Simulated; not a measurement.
## Single-point calculation of Zn3InGaO6

The run: single-point calculation of Zn3InGaO6 (R3m, 11 atoms in the cell). Method and program: DFT PBE, scalar-relativistic, plane waves, PAW, PAW set soft_1, no spin polarisation.

The structure derives from a Materials Project entry.

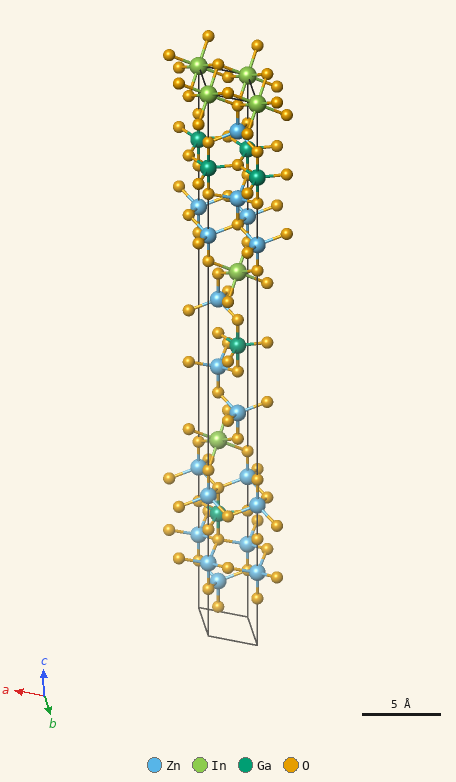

The input geometry (ball-and-stick view of the cell 3 times as large as that of the calculation, set on its symmetry axes, seen at an oblique angle; bonded neighbours outside the cell are drawn too).

## Summary

```tsv
quantity	value
outcome	converged
space group (tolerance 0.01 Å)	R3m (160)
electrons treated	98
free energy	−22744.9259 eV
Fermi energy	7.894 eV
gap on the k-point mesh	0.98 eV
pressure	0.00 GPa
largest force (length of the vector)	0.002 eV/Å
hardware	4 threads of Arm Neoverse V1, 24 GiB of memory available, shared host
wall time	52 s (CPU time 3.4 min)
peak memory	0.99 GiB
```

## Input
```yaml
crystal:
  lattice:
    - [1.6668803099, 0.9623737956, 13.9900560085]
    - [-1.6668803099, 0.9623737956, 13.9900560085]
    - [0.0, -1.9247475913, 13.9900560085]
  atoms:
    - { symbol: Zn, position: [0.2612555464, 0.2612555464, 0.2612555464] }
    - { symbol: Zn, position: [0.741316744, 0.741316744, 0.741316744] }
    - { symbol: Zn, position: [0.8656582959, 0.8656582959, 0.8656582959] }
    - { symbol: In, position: [0.0012885278, 0.0012885278, 0.0012885278] }
    - { symbol: Ga, position: [0.1368335363, 0.1368335363, 0.1368335363] }
    - { symbol: O, position: [0.9132918473, 0.9132918473, 0.9132918473] }
    - { symbol: O, position: [0.0893973686, 0.0893973686, 0.0893973686] }
    - { symbol: O, position: [0.1844930641, 0.1844930641, 0.1844930641] }
    - { symbol: O, position: [0.8037027402, 0.8037027402, 0.8037027402] }
    - { symbol: O, position: [0.6941484246, 0.6941484246, 0.6941484246] }
    - { symbol: O, position: [0.3086159047, 0.3086159047, 0.3086159047] }
basis:
  ecutwfc: 520.0
kpoints:
  mp_grid: { grid: [9, 9, 9] }
hamiltonian:
  xc: pbe
  pseudopotentials: { kind: paw, paw: { folder: soft_1 } }
scf:
  occupations: { method: gaussian, width: 0.05 }
output:
  forces: true
  stress: true
  eigenvalues: true
  write_density: true
  write_potential: true
  elf: true
  volumetric_format: npy
```

Launch command:
```bash
dft run input.yaml --threads 4 --pin off --max-ram 8192MiB --backend cpu --events-out ev --progress --plain --runs-dir out
```

## What the program printed
```
basis.fft_grid_basis auto: the FFT boxes are laid along the combinations [[1, -1, 0], [0, 1, 0], [0, -1, 1]] of the cell's own vectors, 3.334, 14.122 and 3.334 Å long. The dense box has 25×108×25 points. Along the cell's own vectors, as sized, it would have 108×108×108, 18.66 times as many. Of the 6 symmetry operations that the crystal satisfies within crystal.symmetry.tolerance (time reversal apart; of a slab, those that keep its plane) the dense box along the cell's own vectors carries 6, and the one as laid loses 4 of those. basis.fft_grid_basis: typed keeps the cell's own vectors: state it where this run's energies or levels are differenced outside the engine with another run's, or held beside a run that keeps those vectors. Those combinations have planes normal to reciprocal vector 3, as the cell's own vectors have. Each planar average written beside output.write_density, output.write_potential has a row for each plane of the box: 25. The volumetric files lie along those combinations, not along the cell's own vectors: a cube or XSF file states them, and fields.json those of NumPy files.
Engine: dft, aarch64-unknown-linux-gnu
Pseudopotentials: kind: paw
Pseudopotential: Zn, paw, valence charge 12, recommended cutoff 420 eV (normal), [file]
Pseudopotential: In, paw, valence charge 13, recommended cutoff 420 eV (normal), [file]
Pseudopotential: Ga, paw, valence charge 13, recommended cutoff 420 eV (normal), [file]
Pseudopotential: O, paw, valence charge 6, recommended cutoff 420 eV (normal), [file]
Functional definition: PBE
  parameter kappa = 0.804
  parameter beta = 0.06672455060314922
  exchange = pbe_x(kappa = kappa, mu = beta*pi^2/3)
  correlation = pbe_c(beta = beta)
Crystal: 11 atoms, lattice volume = 134.654 Å³
Basis set: ecut = 520 eV, 3623 PW (Γ), FFT grids on a1−a2, a2, −a2+a3, exchange–correlation on 50×216×50 points (8 copies of the dense FFT grid, shifted against one another)
Bands: 60, of which v1, the nominal top of the filled ones, is band 49 counted from 1 (48 counted from 0)
Symmetry: 6 space group operations
Space group: R3m (ITA 160), of the structure as read, at distance tolerance 5.1e-5 Å
k-points: 85 of 729 (time reversal used)
Non-local potential: Zn, projectors of the file, l = 0: 2, l = 1: 2, l = 2: 3, l = 3: 1
Non-local potential: In, projectors of the file, l = 0: 2, l = 1: 2, l = 2: 2, l = 3: 1
Non-local potential: Ga, projectors of the file, l = 0: 2, l = 1: 2, l = 2: 3, l = 3: 1
Non-local potential: O, projectors of the file, l = 0: 2, l = 1: 2, l = 2: 1
PAW form: soft (Blöchl's): semilocal exchange-correlation on the pseudo side does not see the compensation charge
PAW one-centre angular grid: Zn, 590 points (default); XC on 64 Gauss nodes
PAW one-centre angular grid: In, 590 points (default); XC on 64 Gauss nodes
PAW one-centre angular grid: Ga, 590 points (default); XC on 64 Gauss nodes
PAW one-centre angular grid: O, 110 points (default); XC on 64 Gauss nodes
Initial density: superposition of atomic densities (chi_scale 0.1, normalization cell, long waves 1 % of neutral atoms (reshape's long-wave potential 1.01 eV rms, cloud 2.08 Å wide))
Initial wavefunctions: pseudopotential atomic-orbital guess
Functional: x = pbe(κ = 0.804, μ = 0.2195149727645171), c = pbe(β = 0.06672455060314922)
SCF iter   1: F=—  HF=-22747.593868 eV  |F-HF|=—  |Δ(HF+E_count)|=         —  Δρ=1.02e-1  dr2=8.83e0  ethr=3.10e-3  ⟨swp⟩=6.0  Hψ=20417  notcnv=0  defer=26
preconditioner: auto → Resta (q_TF=auto, 2.588 Å⁻¹)  ε∞=5.3  [insulator: Δε(μ)=0.497 eV  Ē_g=15.293 eV  σ=0.050 eV  W_gap=1.00  n_scr=46 (ndim 8)  ℏωp=31.7 eV  f_vac=0.002  D(μ)=0.00/eV (n_scr^D=0)  ε∞_Penn≈5.3]
SCF iter   2: F=—  HF=-22745.501109 eV  |F-HF|=—  |Δ(HF+E_count)|=    2.09e0  Δρ=3.42e-2  dr2=1.73e0  ethr=3.10e-3  ⟨swp⟩=2.5  Hψ=10109  notcnv=0  defer=413
SCF iter   3: F=—  HF=-22745.036354 eV  |F-HF|=—  |Δ(HF+E_count)|=   4.65e-1  Δρ=1.97e-2  dr2=6.70e-1  ethr=1.77e-3  ⟨swp⟩=2.1  Hψ=9130  notcnv=0  defer=445
SCF iter   4: F=—  HF=-22744.917650 eV  |F-HF|=—  |Δ(HF+E_count)|=   1.19e-1  Δρ=8.98e-3  dr2=1.17e-1  ethr=6.84e-4  ⟨swp⟩=3.3  Hψ=8453  notcnv=0  defer=436
SCF iter   5: F=—  HF=-22744.931958 eV  |F-HF|=—  |Δ(HF+E_count)|=   1.43e-2  Δρ=3.61e-3  dr2=1.63e-2  ethr=1.20e-4  ⟨swp⟩=2.3  Hψ=10110  notcnv=0  defer=426
SCF iter   6: F=—  HF=-22744.924666 eV  |F-HF|=—  |Δ(HF+E_count)|=   7.29e-3  Δρ=1.56e-3  dr2=2.95e-3  ethr=1.66e-5  ⟨swp⟩=2.0  Hψ=9107  notcnv=0  defer=426
SCF iter   7: F=—  HF=-22744.925700 eV  |F-HF|=—  |Δ(HF+E_count)|=   1.03e-3  Δρ=5.69e-4  dr2=6.87e-4  ethr=3.01e-6  ⟨swp⟩=2.0  Hψ=8067  notcnv=0  defer=426
SCF iter   8: F=—  HF=-22744.925817 eV  |F-HF|=—  |Δ(HF+E_count)|=   1.17e-4  Δρ=3.29e-4  dr2=8.11e-5  ethr=7.01e-7  ⟨swp⟩=2.0  Hψ=8359  notcnv=0  defer=426
SCF iter   9: F=—  HF=-22744.925860 eV  |F-HF|=—  |Δ(HF+E_count)|=   4.33e-5  Δρ=1.62e-4  dr2=2.32e-5  ethr=8.27e-8  ⟨swp⟩=2.0  Hψ=7661  notcnv=0  defer=426
SCF iter  10: F=—  HF=-22744.925856 eV  |F-HF|=—  |Δ(HF+E_count)|=   4.20e-6  Δρ=3.79e-5  dr2=3.60e-6  ethr=2.37e-8  ⟨swp⟩=2.0  Hψ=8007  notcnv=0  defer=426
SCF iter  11: F=—  HF=-22744.925856 eV  |F-HF|=—  |Δ(HF+E_count)|=   5.94e-7  Δρ=1.90e-5  dr2=4.60e-7  ethr=3.67e-9  ⟨swp⟩=2.0  Hψ=7441  notcnv=0  defer=426
SCF iter  12: F=-22744.925857 eV  HF=-22744.925856 eV  |F-HF|=8.88e-9  |Δ(HF+E_count)|=   9.33e-8  Δρ=3.64e-6  dr2=2.86e-8  ethr=1.02e-10  ⟨swp⟩=16.4  Hψ=40866  notcnv=0
SCF 1 converged in 12 iterations: F = -22744.925857 eV  dr2 = 2.86e-8
  greatest PAW one-centre occupation: 0.997 electrons in one spin orbital (limit 2), on the Ga atom at site 4 (counted from 0), in its partial waves of l = 2
```

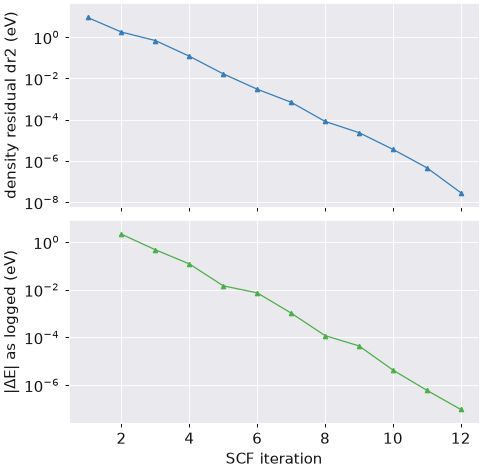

Convergence of the self-consistent field: density residual dr2 and size of the energy change against the SCF iteration. The residual falls at every step.

```
SCF converged after 12 iterations
Free energy (F): -22744.925857 eV
Harris-Foulkes:  -22744.925856 eV  (|F-HF|=8.88e-9)
Internal energy: -22744.925857 eV  (E = F + TS)
E sigma→0 (E₀):  -22744.925857 eV
Fermi energy:    7.893616 eV
--- Per-component energies (eV) ---
  E_band       = 36.816030
  E_kinetic    = 1777.275665
  E_local      = -10316.722754  (includes V_loc(G=0)·N_el)
  E_nonlocal   = 3038.220974
  E_hartree    = 4310.048838
  E_xc         = -863.475122
  E_vxc        = -837.462196  (∫ρ·V_xc dr)
  E_paw        = -12895.142547  (= ΣΔE_a)
  E_vpaw       = -2244.599778  (= ΣTr[D̂ρ^β])
  E_aug_tail   = 0.001575  (compensation charges beyond the density's cutoff)
  E_ewald      = -7795.132485
  E_smearing   = -0.000000  (= −TS)
  E_closure    = 0.000000  (closes the sum)
  Σ components = -22744.925857   (vs F -22744.925857, Δ=0.00e0)
--- Forces (eV/Å), atoms counted from 1 ---
  atom   1  Zn     0.00000000     0.00000000    -0.00201935
  atom   2  Zn     0.00000000    -0.00000000     0.00029031
  atom   3  Zn     0.00000000    -0.00000000     0.00112562
  atom   4  In     0.00000000     0.00000000    -0.00124645
  atom   5  Ga     0.00000000    -0.00000000     0.00048227
  atom   6  O      0.00000000     0.00000000    -0.00013957
  atom   7  O      0.00000000    -0.00000000     0.00095760
  atom   8  O      0.00000000    -0.00000000     0.00016298
  atom   9  O      0.00000000     0.00000000    -0.00166404
  atom  10  O      0.00000000    -0.00000000     0.00032161
  atom  11  O      0.00000000    -0.00000000     0.00176166
  max |Σ_I F_I| component: 3.26e-5 eV/Å
--- Stress (GPa, compression-positive) ---
        0.000467       0.000000       0.000000
        0.000000       0.000467       0.000000
        0.000000       0.000000      -0.002821
  P = ⅓ Tr σ = -0.0006 GPa (-0.006 kbar)
--- Band table (eV; the first three rows and the last of 85) ---
  k-point 0: bands = ["-11.4767", "-10.3235", "-9.9908", "-9.8489", "-9.5950", "-9.2008", "-6.3100", "-6.3100", "-5.8902", "-5.8902", "-5.4352", "-5.3309", "-5.3309", "-5.2349", "-4.9965", "-4.9965", "1.8032", "2.0532", "2.1809", "2.1809", "2.2456", "2.2456", "2.2840", "2.2840", "2.4109", "2.5331", "3.1853", "3.1853", "3.2056", "3.2056", "3.2864", "3.2864", "3.4370", "4.6107", "4.6838", "4.6838", "5.2777", "5.6478", "6.0725", "6.0725", "6.5927", "6.5927", "6.9770", "6.9770", "7.0151", "7.1573", "7.1573", "7.4002", "7.4002", "8.3803", "10.2729", "10.4904", "12.1630", "12.4561", "13.0985", "16.5783", "17.3587", "17.3587", "17.3815", "18.6987"]
  k-point 1: bands = ["-11.4056", "-10.2446", "-9.9428", "-9.8248", "-9.5636", "-9.2556", "-6.2873", "-6.2835", "-5.9020", "-5.8919", "-5.4338", "-5.2930", "-5.2482", "-5.2077", "-5.0006", "-4.9815", "1.8381", "2.0511", "2.1043", "2.2073", "2.2191", "2.2835", "2.2878", "2.3301", "2.4236", "2.5091", "3.1107", "3.1781", "3.1802", "3.2031", "3.2626", "3.2856", "3.4495", "4.3408", "4.5321", "4.6231", "5.1708", "5.4512", "5.9247", "6.0103", "6.3299", "6.5670", "6.7011", "6.7655", "6.8581", "6.9743", "7.0800", "7.1408", "7.3144", "9.2043", "10.5783", "10.8608", "12.4492", "12.7828", "13.5559", "16.3830", "16.7630", "17.5302", "17.6901", "18.3747"]
  k-point 2: bands = ["-11.2189", "-10.0437", "-9.8264", "-9.7614", "-9.5012", "-9.3566", "-6.2148", "-6.2073", "-5.9320", "-5.8962", "-5.4391", "-5.2130", "-5.2036", "-5.1080", "-4.9919", "-4.8129", "1.6556", "1.8892", "2.0480", "2.1205", "2.3005", "2.3097", "2.3589", "2.3945", "2.4546", "2.6557", "3.0094", "3.1168", "3.1780", "3.1918", "3.2084", "3.2840", "3.3433", "4.1796", "4.2284", "4.3465", "4.7332", "5.1702", "5.3017", "5.5690", "5.9041", "6.1009", "6.4084", "6.5232", "6.5705", "6.7707", "6.9094", "6.9813", "7.1180", "10.5444", "11.3189", "11.6505", "13.0310", "13.4525", "14.5255", "15.6890", "16.3999", "17.1320", "17.3062", "17.9457"]
  k-point 84: bands = ["-11.4056", "-10.2494", "-9.9233", "-9.8359", "-9.5711", "-9.2517", "-6.2873", "-6.2835", "-5.9020", "-5.8919", "-5.4340", "-5.2930", "-5.2483", "-5.2075", "-5.0006", "-4.9816", "1.8697", "2.0228", "2.1481", "2.2022", "2.2192", "2.2546", "2.2876", "2.3181", "2.3302", "2.5625", "3.1498", "3.1703", "3.1884", "3.1932", "3.2874", "3.3060", "3.5166", "4.0753", "4.5319", "4.8773", "5.0114", "5.5461", "5.9268", "6.1241", "6.3132", "6.4497", "6.5584", "6.8097", "6.8694", "7.0330", "7.0758", "7.1363", "7.3141", "9.6353", "9.7477", "11.5485", "12.1213", "12.7873", "13.6262", "16.2799", "16.8538", "17.5626", "17.6899", "18.5840"]
```

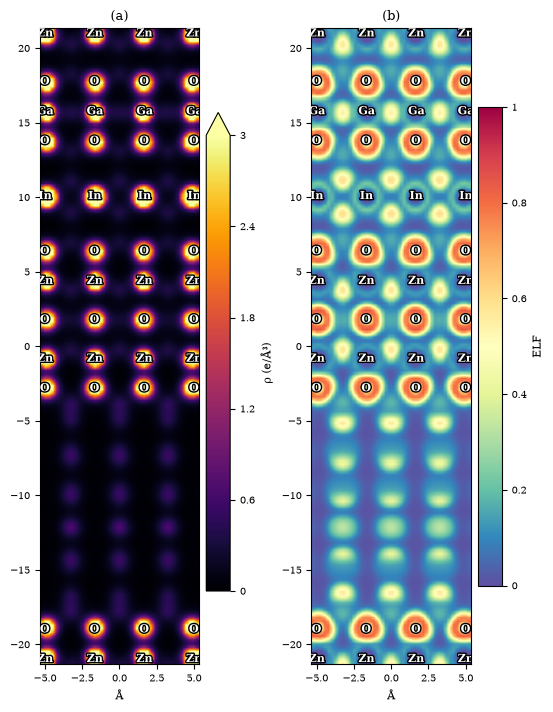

(a) valence electron density; (b) electron localisation function on the (010) plane of the conventional cell. Atoms in the plane: Zn, In, Ga and O. Zn–O (1.99 Å): the density is about 0.57 e/Å³ at the midpoint; the ELF is about 0.25 at the midpoint. Ga–O (1.99 Å): the density is about 0.62 e/Å³ at the midpoint; the ELF is about 0.35 at the midpoint. Zn–O (2.00 Å): the density is about 0.58 e/Å³ at the midpoint; the ELF is about 0.25 at the midpoint. Away from the nuclei the density in this plane falls to 0.02 e/Å³ at its lowest. Core electrons are frozen (PAW), so the fields are smoothed inside the atomic spheres.

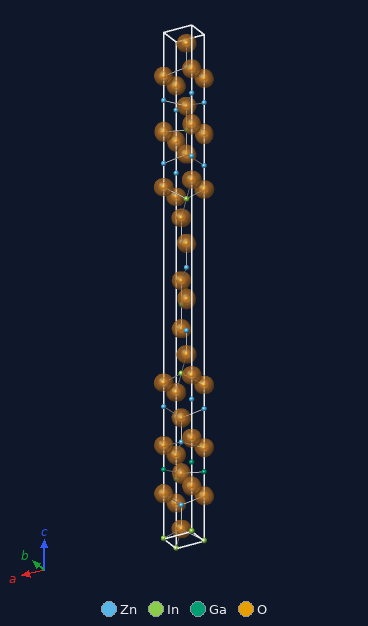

Isosurface of the electron localisation function at 0.75 (orange), seen at an oblique angle. Core shells and regions of very low density are left out. Sticks mark near contacts. The outline is the cell set on symmetry axes. Profiles from the grid: Ga–O (1.92 Å): the ELF is about 0.35 at the midpoint. Zn–O (1.98 Å): the ELF is about 0.25 at the midpoint.
